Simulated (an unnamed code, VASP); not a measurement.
# BN in two plane-wave programs

One calculation is typed for both programs; each brings its own data sets and cutoff. How far apart do they land?

Program: the unnamed code. Level of theory: plane waves, with VASP 6.6.1 beside it; single point at PBEsol and single point at PBE. Results are calculated unless marked as measured.

### 1. Starting point

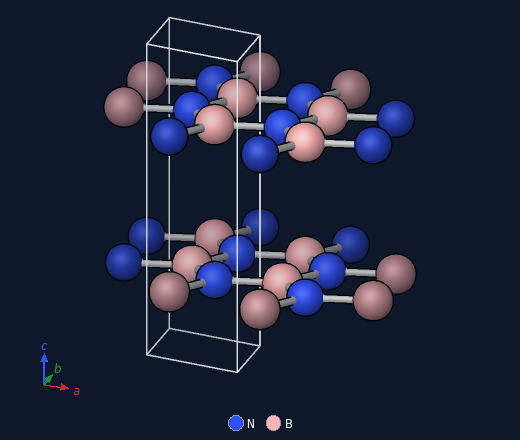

Start, viewed slightly off an axis; nitrogen blue, boron pink. 2×2×1 cells are drawn. Some periodic images of atoms are drawn too.

### 2. The unnamed code: single point, PBEsol

The unnamed code runs on its default PAW (the set named soft_2) files.

A single point gives forces, pressure and levels at one fixed geometry, so differences don't come from the geometry; what else differs is listed under the comparison.

Input file input.yaml:

```yaml
crystal:
  lattice:
    - [2.50399, 0.0, 0.0]
    - [-1.251995, 2.1685189508, 0.0]
    - [0.0, 0.0, 6.6612]
  atoms:
    - { symbol: "N", position: [0.6666666667, 0.3333333333, 0.25] }
    - { symbol: "N", position: [0.3333333333, 0.6666666667, 0.75] }
    - { symbol: B, position: [0.6666666667, 0.3333333333, 0.75] }
    - { symbol: B, position: [0.3333333333, 0.6666666667, 0.25] }
hamiltonian:
  xc: pbesol
  pseudopotentials: { kind: paw }
kpoints:
  mp_grid: { grid: [10, 10, 4] }
scf:
  occupations: { method: gaussian, width: 0.05 }
  n_extra_bands: 5
output:
  forces: true
  stress: true
  eigenvalues: true
```

The run is started by

```
> dft run input.yaml --threads 2 --pin off --max-ram 4608MiB --backend cpu --events-out ev --progress --plain --runs-dir out
```

Numbers of over 12 decimals in the logs are rounded to 6 here.

Output:

```text
scf.n_extra_bands = 5 over 8 filled bands (N_el = 16.0): the run solves 13 bands
Engine: dft, aarch64-unknown-linux-gnu
Pseudopotentials: kind: paw
Pseudopotential: N, paw, valence charge 5, recommended cutoff 420 eV (normal), N.paw
Pseudopotential: B, paw, valence charge 3, recommended cutoff 420 eV (normal), B.paw
Functional definition: PBEsol
  exchange = pbesol_x
  correlation = pbesol_c
Crystal: 4 atoms, lattice volume = 36.170 Å³
Basis set: ecut = 420 eV, 713 PW (Γ), exchange–correlation on 36×36×90 points (8 copies of the dense FFT grid, shifted against one another)
Bands: 13, of which v1, the nominal top of the filled ones, is band 8 counted from 1 (7 counted from 0)
Symmetry: 24 space group operations
Space group: P63/mmc (ITA 194), of the structure as read, at distance tolerance 3.3e-5 Å
k-points: 42 of 400
Non-local potential: N, projectors of the file, l = 0: 2, l = 1: 2, l = 2: 1
Non-local potential: B, projectors of the file, l = 0: 2, l = 1: 2, l = 2: 1
PAW form: soft (Blöchl's): semilocal exchange-correlation on the pseudo side does not see the compensation charge
PAW frozen core: N, regenerated for the run's functional, and the local potential with it (the file was generated under x = pbe(κ = 0.804, μ = 0.219515), c = pbe(β = 0.066725))
PAW frozen core: B, regenerated for the run's functional, and the local potential with it (the file was generated under x = pbe(κ = 0.804, μ = 0.219515), c = pbe(β = 0.066725))
PAW one-centre angular grid: N, 110 points (default); XC on 64 Gauss nodes
PAW one-centre angular grid: B, 110 points (default); XC on 64 Gauss nodes
Initial density: superposition of atomic densities (neutral atoms: chi_scale 0, normalization atom), corrected by the library's trained network
Initial wavefunctions: pseudopotential atomic-orbital guess
Functional: x = pbesol(κ = 0.804, μ = 0.123457), c = pbesol(β = 0.046)
SCF iter   1: F=—  HF=-1067.560486 eV  |F-HF|=—  |Δ(HF+E_count)|=         —  Δρ=8.61e-3  dr2=2.41e-2  ethr=1.77e-3  ⟨swp⟩=6.6  Hψ=3191  notcnv=0
preconditioner: auto → none  [insulator: Δε(μ)=4.040 eV  Ē_g=16.418 eV  σ=0.050 eV  W_gap=1.00  n_scr=4 (ndim 8)  ℏωp=24.7 eV  f_vac=0.023  D(μ)=0.00/eV (n_scr^D=0)  ε∞_Penn≈3.3]
SCF iter   2: F=—  HF=-1067.554639 eV  |F-HF|=—  |Δ(HF+E_count)|=   5.85e-3  Δρ=3.04e-3  dr2=2.32e-3  ethr=1.51e-4  ⟨swp⟩=2.7  Hψ=1338  notcnv=0  defer=42
SCF iter   3: F=—  HF=-1067.554095 eV  |F-HF|=—  |Δ(HF+E_count)|=   5.45e-4  Δρ=8.39e-4  dr2=1.62e-4  ethr=1.45e-5  ⟨swp⟩=2.4  Hψ=846  notcnv=0  defer=42
SCF iter   4: F=—  HF=-1067.554177 eV  |F-HF|=—  |Δ(HF+E_count)|=   8.27e-5  Δρ=1.34e-4  dr2=2.77e-6  ethr=1.01e-6  ⟨swp⟩=2.7  Hψ=857  notcnv=0  defer=42
SCF iter   5: F=—  HF=-1067.554181 eV  |F-HF|=—  |Δ(HF+E_count)|=   3.21e-6  Δρ=1.30e-5  dr2=2.63e-8  ethr=1.73e-8  ⟨swp⟩=2.3  Hψ=782  notcnv=0  defer=42
SCF iter   6: F=-1067.554181 eV  HF=-1067.554181 eV  |F-HF|=6.14e-10  |Δ(HF+E_count)|=   6.04e-8  Δρ=8.78e-7  dr2=1.73e-10  ethr=1.64e-10  ⟨swp⟩=6.3  Hψ=2552  notcnv=0
SCF 1 converged in 6 iterations: F = -1067.554181 eV  dr2 = 1.73e-10
  greatest PAW one-centre occupation: 0.795 electrons in one spin orbital (limit 2), on the N atom at site 1 (counted from 0), in its partial waves of l = 0
SCF converged after 6 iterations
Free energy (F): -1067.554181 eV
Harris-Foulkes:  -1067.554181 eV  (|F-HF|=6.14e-10)
Internal energy: -1067.554181 eV  (E = F + TS)
E sigma→0 (E₀):  -1067.554181 eV
Fermi energy:    6.738893 eV
--- Per-component energies (eV) ---
  E_band       = -39.721239
  E_kinetic    = 365.571507
  E_local      = -694.072057  (includes V_loc(G=0)·N_el)
  E_nonlocal   = 116.002257
  E_hartree    = 223.046553
  E_xc         = -182.453183
  E_vxc        = -227.364654  (∫ρ·V_xc dr)
  E_paw        = -397.859852  (= ΣΔE_a)
  E_vpaw       = -45.951795  (= ΣTr[D̂ρ^β])
  E_aug_tail   = 0.000197  (compensation charges beyond the density's cutoff)
  E_ewald      = -497.875223
  E_core_change = 0.085620  (= ΣΔE_core)
  E_smearing   = -0.000000  (= −TS)
  E_closure    = 0.000000  (closes the sum)
  Σ components = -1067.554181   (vs F -1067.554181, Δ=0.00e0)
--- Forces (eV/Å), atoms counted from 1 ---
  atom   1  N      0.00000000     0.00000000    -0.00000000
  atom   2  N      0.00000000    -0.00000000     0.00000000
  atom   3  B     -0.00000000     0.00000000     0.00000000
  atom   4  B      0.00000000    -0.00000000    -0.00000000
  max |Σ_I F_I| component: 7.40e-17 eV/Å
--- Stress (GPa, compression-positive) ---
        0.235915      -0.000000       0.000000
        0.000000       0.235915       0.000000
        0.000000       0.000000       0.836207
  P = ⅓ Tr σ = 0.4360 GPa (4.360 kbar)
--- Band table (eV; the first three rows and the last of 42) ---
  k-point 0: bands = [... 4 lower, 3.3195, 3.3195, 3.3548, 3.3548, 9.6641, 14.7652, 16.1522, 16.1522, ... 1 higher]
  k-point 1: bands = [... 4 lower, 3.3249, 3.3249, 3.3503, 3.3503, 10.3699, 13.8616, 16.1701, 16.1701, ... 1 higher]
  k-point 2: bands = [... 4 lower, 3.3374, 3.3374, 3.3374, 3.3374, 12.0479, 12.0479, 16.2130, 16.2130, ... 1 higher]
  k-point 41: bands = [... 4 lower, -2.1813, -2.1813, 4.4317, 4.4317, 9.3640, 9.3640, 16.5201, 16.5201, ... 1 higher]
```

Elapsed: 0.91 s, on 2 threads of Arm Neoverse V1, shared host; peak memory 0.28 GiB; 1.5 s of CPU time.

The column dr2 measures how far the density is from self-consistency, as an energy; F and HF (Harris–Foulkes) agree once it is small.

The run ends at a pressure of 0.44 GPa.

### 3. VASP: single point, PBEsol

The same cell, functional, mesh and smearing now go to VASP, with its own data sets and cutoff.

Lines of VASP's logs that name or quote its potential files are left out.

Input file INCAR:

```
SYSTEM = BN
PREC = Accurate
ENCUT = 520
EDIFF = 1E-05
NELM = 100
ISMEAR = 0
SIGMA = 0.05
LREAL = .FALSE.
ALGO = Normal
GGA = PS
NBANDS = 14
LORBIT = 11
LWAVE = .FALSE.
LCHARG = .FALSE.
KPAR = 8
```

Input file POSCAR:

```
BN
1.0
    2.5039900000      0.0000000000      0.0000000000
   -1.2519950000      2.1685189508      0.0000000000
    0.0000000000      0.0000000000      6.6612000000
N B
2 2
Direct
    0.6666666667      0.3333333333      0.2500000000
    0.3333333333      0.6666666667      0.7500000000
    0.6666666667      0.3333333333      0.7500000000
    0.3333333333      0.6666666667      0.2500000000
```

Input file KPOINTS:

```
Automatic mesh
0
Gamma
10 10 4
0 0 0
```

Potentials, in the order of the species: N and B (PBE family, release 64).

The run is started by

```
> mpirun -np 8 vasp_std
```

Output:

```text
[banner, memory and clock lines left out]
running    8 mpi-ranks, on    1 nodes
 distrk:  each k-point on    1 cores,    8 groups
 distr:  one band on    1 cores,    1 groups

 POSCAR found type information on POSCAR N B
 POSCAR found :  2 types and       4 ions
|                                                                             |
|           W    W    AA    RRRRR   N    N  II  N    N   GGGG   !!!           |
|           W    W   A  A   R    R  NN   N  II  NN   N  G    G  !!!           |
|           W    W  A    A  R    R  N N  N  II  N N  N  G       !!!           |
|           W WW W  AAAAAA  RRRRR   N  N N  II  N  N N  G  GGG   !            |
|           WW  WW  A    A  R   R   N   NN  II  N   NN  G    G                |
|           W    W  A    A  R    R  N    N  II  N    N   GGGG   !!!           |
|                                                                             |
|     For optimal performance we recommend to set                             |
|       NCORE = 2 up to number-of-cores-per-socket                            |
|     NCORE specifies how many cores store one orbital (NPAR=cpu/NCORE).      |
|     This setting can greatly improve the performance of VASP for DFT.       |
|     The default, NCORE=1 might be grossly inefficient on modern             |
|     multi-core architectures or massively parallel machines. Do your        |
|     Unfortunately you need to use the default for GW and RPA                |
|     calculations (for HF NCORE is supported but not extensively tested      |
|     yet).                                                                   |
|                                                                             |

|                                                                             |
|               ----> ADVICE to this user running VASP <----                  |
|                                                                             |
|     You enforced a specific xc type in the INCAR file but a different       |
|     [... a line on the potential file left out ...]
|     I HOPE YOU KNOW WHAT YOU ARE DOING!                                     |
|                                                                             |

 LDA part: xc-table for (Slater+PW92), standard interpolation
 POSCAR, INCAR and KPOINTS ok, starting setup
 FFT: planning ... GRIDC
 FFT: planning ... GRID_SOFT
 FFT: planning ... GRID
 WAVECAR not read
 entering main loop
       N       E                     dE             d eps       ncg     rms          rms(c)
DAV:   1     0.567645357333E+02    0.56765E+02   -0.82167E+03  1176   0.106E+03
DAV:   2    -0.360053193672E+02   -0.92770E+02   -0.84001E+02  1678   0.241E+02
DAV:   3    -0.399667001597E+02   -0.39614E+01   -0.39380E+01  1494   0.515E+01
DAV:   6    -0.369399367811E+02    0.30608E+01   -0.59345E+00  1434   0.191E+01    0.505E+00
DAV:   7    -0.366440468210E+02    0.29589E+00   -0.48672E-01  1470   0.563E+00    0.308E+00
DAV:   8    -0.365595093160E+02    0.84538E-01   -0.24383E-01  1356   0.347E+00    0.425E-01
DAV:   9    -0.365558129648E+02    0.36964E-02   -0.13447E-02  1332   0.954E-01    0.175E-01
DAV:  10    -0.365564171685E+02   -0.60420E-03   -0.10224E-03  1344   0.249E-01    0.296E-02
DAV:  11    -0.365564957014E+02   -0.78533E-04   -0.77574E-05  1404   0.750E-02    0.211E-02
DAV:  12    -0.365564999340E+02   -0.42326E-05   -0.20154E-05  1278   0.345E-02
   1 F= -.36556500E+02 E0= -.36556500E+02  d E =-.430054E-16
```

Parts of OUTCAR (step 3):

```text
ion  position               nearest neighbor table
   1  0.667  0.333  0.250-   4 1.45   4 1.45   4 1.45
   2  0.333  0.667  0.750-   3 1.45   3 1.45   3 1.45
   3  0.667  0.333  0.750-   2 1.45   2 1.45   2 1.45
   4  0.333  0.667  0.250-   1 1.45   1 1.45   1 1.45

  LATTYP: Found a hexagonal cell.
 ALAT       =     2.5039900000
 C/A-ratio  =     2.6602342661

 Subroutine GETGRP returns: Found 24 space group operations
 (whereof 12 operations were pure point group operations)

The static configuration has the point symmetry D_3d.
 The point group associated with its full space group is D_6h.

 Found     42 irreducible k-points:

   k-points           NKPTS =     42   k-points in BZ     NKDIM =     42   number of bands    NBANDS=     14

   dimension x,y,z NGX =    20 NGY =   20 NGZ =   50
   dimension x,y,z NGXF=    40 NGYF=   40 NGZF=  100

   ENCUT  =  520.0 eV  38.22 Ry    6.18 a.u.   4.66  4.66 12.39*2*pi/ulx,y,z

   NELECT =      16.0000    total number of electrons

 k-points in reciprocal lattice and weights: Automatic mesh
   0.00000000  0.00000000  0.00000000       0.003
   0.10000000 -0.00000000  0.00000000       0.015
   0.20000000 -0.00000000  0.00000000       0.015
   0.30000000  0.00000000  0.00000000       0.015
   0.40000000 -0.00000000  0.00000000       0.015
   0.50000000 -0.00000000  0.00000000       0.007
   0.10000000  0.10000000  0.00000000       0.015
   0.20000000  0.10000000  0.00000000       0.030
   0.30000000  0.10000000  0.00000000       0.030
[...]
0.40000000  0.20000000  0.50000000       0.015
   0.30000000  0.30000000  0.50000000       0.015

 average (electrostatic) potential at core
       1 -64.9483       2 -64.9483       3 -29.0664       4 -29.0664

 E-fermi :   2.4772

 k-point     1 :       0.0000    0.0000    0.0000
  band No.  band energies     occupation
    ...
      4      -1.9756      2.00000
      5       0.8635      2.00000
      6       0.8635      2.00000
      7       0.9000      2.00000
      8       0.9000      2.00000
      9       7.1997      0.00000
     10      12.3021      0.00000
     11      13.6817      0.00000
     12      13.6817      0.00000
     13      13.8054      0.00000
    ...

 k-point     2 :       0.1000   -0.0000    0.0000
  band No.  band energies     occupation
    ...
      4      -1.7334      2.00000
      5       0.0730      2.00000
      6       0.1043      2.00000
      7       0.4940      2.00000
      8       0.5365      2.00000
      9       7.5499      0.00000
     10      12.1777      0.00000
     11      13.4376      0.00000
     12      13.6918      0.00000
     13      14.4190      0.00000
    ...

 k-point     3 :       0.2000   -0.0000    0.0000
  band No.  band energies     occupation
    ...
      4      -1.8182      2.00000
      5      -1.7718      2.00000
      6      -1.0289      2.00000
      7      -0.3345      2.00000
      8      -0.2825      2.00000
      9       8.4441      0.00000
     10      11.5562      0.00000
     11      12.5427      0.00000
     12      12.9271      0.00000
     13      13.5619      0.00000
    ...

  Total        0.2002362      0.2002362      0.1577444      0.0000000     -0.0000000      0.0000000
  in kB        8.8696188      8.8696188      6.9874095      0.0000000     -0.0000000      0.0000000
  external PRESSURE =       8.2422157 kB  Pullay stress =       0.0000000 kB

  energy-cutoff  :      520.00
  volume of cell :       36.17
      direct lattice vectors                 reciprocal lattice vectors
     2.503990000  0.000000000  0.000000000     0.399362617  0.230572115  0.000000000
    -1.251995000  2.168518951  0.000000000     0.000000000  0.461144229  0.000000000
     0.000000000  0.000000000  6.661200000     0.000000000  0.000000000  0.150123101

 POSITION                                       TOTAL-FORCE (eV/Angst)
 -----------------------------------------------------------------------------------
      1.25200      0.72284      1.66530        -0.000000     -0.000000      0.000000
     -0.00000      1.44568      4.99590         0.000000      0.000000      0.000000
      1.25200      0.72284      4.99590        -0.000000     -0.000000      0.000000
     -0.00000      1.44568      1.66530         0.000000      0.000000      0.000000
 -----------------------------------------------------------------------------------
    total drift:                               -0.000000      0.000000      0.000000

  FREE ENERGIE OF THE ION-ELECTRON SYSTEM (eV)
  ---------------------------------------------------
  free  energy   TOTEN  =       -36.5564999340 eV

  energy  without entropy=      -36.5564999340  energy(sigma->0) =      -36.55649993

 total charge
# of ion       s       p       d       tot
------------------------------------------
    1        1.221   2.788   0.000   4.008
    2        1.221   2.788   0.000   4.008
    3        0.743   1.426   0.000   2.168
    4        0.743   1.426   0.000   2.168
--------------------------------------------------
tot          3.926   8.427   0.000  12.353

[... 3 further parts left out ...]
```

The run ends at a pressure of 0.82 GPa.

### 4. Comparison

Known differences besides the PAW data sets themselves: the cutoff is 420 eV in the unnamed code and 520 eV in VASP; the unnamed code makes its cores anew for this functional, VASP keeps those of its PBE data sets; VASP leaves aspherical gradient terms in its spheres out (LASPH is not set), the unnamed code keeps them. Total energies have different zeros and are not compared.

Both answers:

```tsv
quantity	unnamed code	VASP	difference
pressure (GPa)	0.44	0.82	-0.39
gap on the k mesh (eV)	4.142	4.118	+0.024
```

The unnamed code's pressure holds a Pulay correction of 0.61 GPa; VASP's holds none.

### 5. VASP: relaxation, PBEsol

This run makes the geometry at which the two programs are then compared. The cell compared in this pair holds 38.15 Å³, against 36.17 Å³ for the pair before.

Input file INCAR:

```
SYSTEM = BN
PREC = Accurate
ENCUT = 520
EDIFF = 1E-06
NELM = 100
ISMEAR = 0
SIGMA = 0.03
LREAL = .FALSE.
ALGO = Normal
GGA = PS
NBANDS = 14
LORBIT = 11
LWAVE = .FALSE.
LCHARG = .FALSE.
KPAR = 8
IBRION = 2
NSW = 30
ISIF = 4
EDIFFG = -0.01
```

Input file POSCAR:

```
BN
1.0
    2.5181479227      0.0000000000      0.0000000000
   -1.2590739613      2.1807800716      0.0000000000
    0.0000000000      0.0000000000      6.9463677821
N B
2 2
Direct
    0.6666666667      0.3333333333      0.2500000000
    0.3333333333      0.6666666667      0.7500000000
    0.6666666667      0.3333333333      0.7500000000
    0.3333333333      0.6666666667      0.2500000000
```

KPOINTS is that of step 3.

The run is started by

```
> mpirun -np 8 vasp_std
```

Output:

```text
[banner, memory and clock lines left out]
running    8 mpi-ranks, on    1 nodes
[...]
[... a notice as in an earlier step ...]

 [... a notice as in an earlier step ...]

 LDA part: xc-table for (Slater+PW92), standard interpolation
 POSCAR, INCAR and KPOINTS ok, starting setup
[...]
entering main loop
       N       E                     dE             d eps       ncg     rms          rms(c)
DAV:   1     0.567125539019E+02    0.56713E+02   -0.79594E+03  1176   0.105E+03
DAV:   2    -0.357387741124E+02   -0.92451E+02   -0.81629E+02  1692   0.237E+02
DAV:   3    -0.399027808315E+02   -0.41640E+01   -0.41316E+01  1554   0.510E+01
DAV:   4    -0.399380024449E+02   -0.35222E-01   -0.35215E-01  1392   0.527E+00
[...]
DAV:  11    -0.365558645672E+02   -0.11137E-03   -0.97190E-05  1428   0.816E-02    0.221E-02
DAV:  12    -0.365558698320E+02   -0.52647E-05   -0.24684E-05  1326   0.374E-02    0.256E-03
DAV:  13    -0.365558699627E+02   -0.13073E-06   -0.73450E-07  1194   0.722E-03
   1 F= -.36555870E+02 E0= -.36555870E+02  d E =-.365559E+02
[...]
N       E                     dE             d eps       ncg     rms          rms(c)
DAV:   1    -0.365782690402E+02   -0.22399E-01   -0.72341E-01  1194   0.672E+00    0.549E-01
DAV:   2    -0.365667650235E+02    0.11504E-01   -0.13061E-02  1386   0.906E-01    0.312E-01
DAV:   3    -0.365615839476E+02    0.51811E-02   -0.90780E-03  1464   0.664E-01    0.736E-02
DAV:   4    -0.365615315263E+02    0.52421E-04   -0.42385E-04  1362   0.182E-01    0.224E-02
DAV:   5    -0.365615309037E+02    0.62259E-06   -0.10395E-04  1404   0.802E-02    0.201E-02
DAV:   6    -0.365615276840E+02    0.32197E-05   -0.16585E-05  1410   0.356E-02    0.434E-03
DAV:   7    -0.365615286693E+02   -0.98526E-06   -0.34962E-06  1398   0.149E-02
   2 F= -.36561529E+02 E0= -.36561529E+02  d E =-.565871E-02
 trial-energy change:   -0.005659  1 .order   -0.005677   -0.011155   -0.000200
 step:   1.0182(harm=  1.0182)  dis= 0.00000  next Energy=   -36.561549 (dE=-0.568E-02)
 reached required accuracy - stopping structural energy minimisation
```

From OUTCAR (step 5):

```text
  Total       -0.0426009     -0.0426009     -0.0215047     -0.0000000     -0.0000000      0.0000000
  in kB       -1.7892793     -1.7892793     -0.9032200     -0.0000000     -0.0000000      0.0000000
  external PRESSURE =      -1.4939262 kB  Pullay stress =       0.0000000 kB

 POSITION                                       TOTAL-FORCE (eV/Angst)
 -----------------------------------------------------------------------------------
      1.25314      0.72350      1.75308         0.000000     -0.000000      0.000000
     -0.00000      1.44700      5.25923        -0.000000      0.000000      0.000000
      1.25314      0.72350      5.25923         0.000000      0.000000      0.000000
     -0.00000      1.44700      1.75308        -0.000000     -0.000000      0.000000
 -----------------------------------------------------------------------------------
    total drift:                                0.000000     -0.000000      0.000000

  FREE ENERGIE OF THE ION-ELECTRON SYSTEM (eV)
  ---------------------------------------------------
  free  energy   TOTEN  =       -36.5615286693 eV

  energy  without entropy=      -36.5615286693  energy(sigma->0) =      -36.56152867

 reached required accuracy - stopping structural energy minimisation

[... 1 part as in an earlier step ...]

[... 2 further parts left out ...]
[key lines of the parts left out:]
E-fermi :   1.9591
```

(Continued in part 2 of 2.)

[Lines on the potential files, build, host, timing and source positions are cut from VASP's logs without a mark.]

[Logs are printed without paths, hosts, clocks, repeated set-up lines and the standing remarks that a program may print on its own settings, such as how far it seeks lower states.]

[Hosts, paths, dates, database ids (printed as entryN), source tags and the programs' standing remarks are cut or masked in the printed files.]
